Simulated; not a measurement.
# LuBrO: crystal structure

LuBrO, tetragonal, space group P4/nmm (No. 129), with a = 3.781 Å and c = 9.456 Å. Cell and atoms were relaxed with PBE.

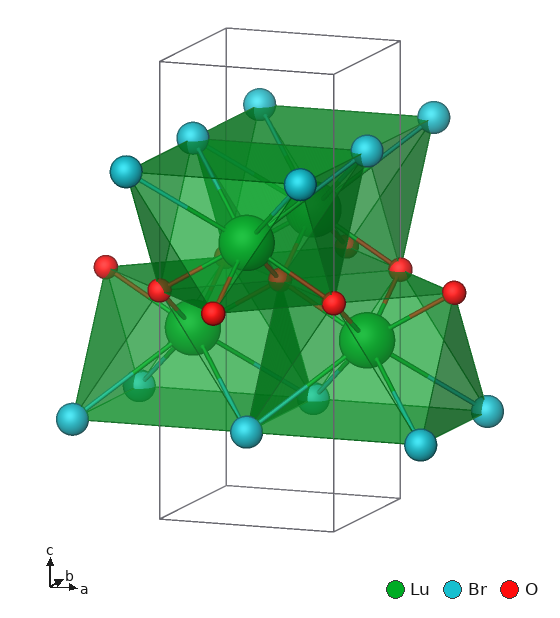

The Lu atoms sit inside the shaded polyhedra. The frame is the conventional cell. Atoms beyond the cell are drawn where they complete the neighbours of those inside.

Around each Lu lie four O and four Br, at the corners of a distorted square antiprism, four at 2.19 Å and four at 3.16 Å. Each Br is bound to four Lu. Each O is bound to four Lu. The bonds drawn link the atoms into layers; none run from one layer to the next.

With 2 formula units in a cell of 135.2 Å³ the density is 6.65 g/cm³. The run says nothing on whether this crystal structure is the stable one.

Measured cost: 2.3 min on 1 thread of Arm Neoverse V1, shared host (cell relaxation, PBE, LuBrO, 6 atoms, k-mesh 7×7×3, cutoff 420 eV).
